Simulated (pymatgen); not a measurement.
# X-ray and neutron powder patterns of Mg₃Sb₂

Mg₃Sb₂ (space group P3̄m1, No. 164), with a = 4.582 Å and c = 7.244 Å. The two patterns below are simulations from the same structure, for Cu Kα radiation (1.5418 Å) and neutrons of 2.52 Å (without magnetic scattering). The axis d doesn’t depend on the wavelength, so lines of the same planes stand at the same place.

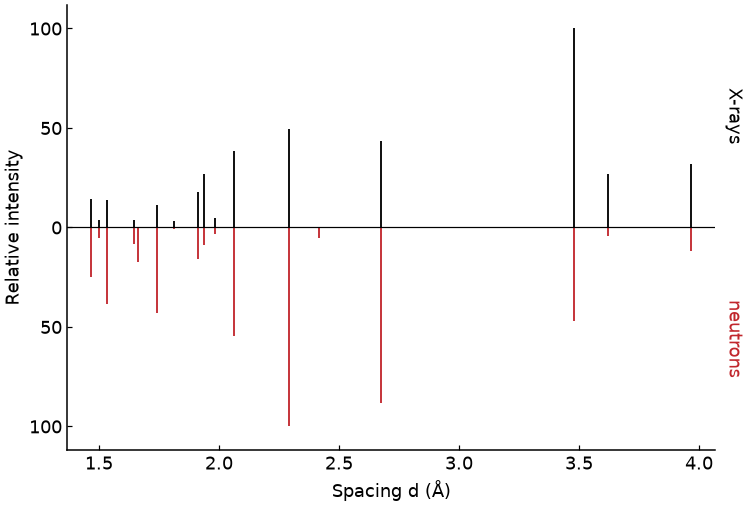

In the range that both cover, (011) (d = 3.480 Å) is the strongest line with X-rays and (110) (d = 2.291 Å) with neutrons. (110) goes from 49 % with X-rays to 100 % with neutrons. (011) goes from 100 % with X-rays to 47 % with neutrons. X-rays scatter from electrons, so Sb with 51 of them outweighs Mg with 12, and the atoms' scattering falls off towards small d. Neutrons scatter from nuclei, without such a fall-off, and with scattering lengths that have nothing to do with the number of electrons: 5.6 fm for Sb and 5.4 fm for Mg. The X-ray pattern was computed with B factors of 0.4 to 0.6 Å², the neutron pattern with B factors of 0.7 to 1.2 Å². Both patterns are scaled to their strongest line in the range shown; lines under about 0.5 % are missing.

Run times and hardware (pymatgen, Mg3Sb2), all on 1 thread of Arm Neoverse V2, shared host:

| run | wall time |
| --- | --- |
| X-ray powder pattern | 1.5 s |
| neutron powder pattern | 1.4 s |
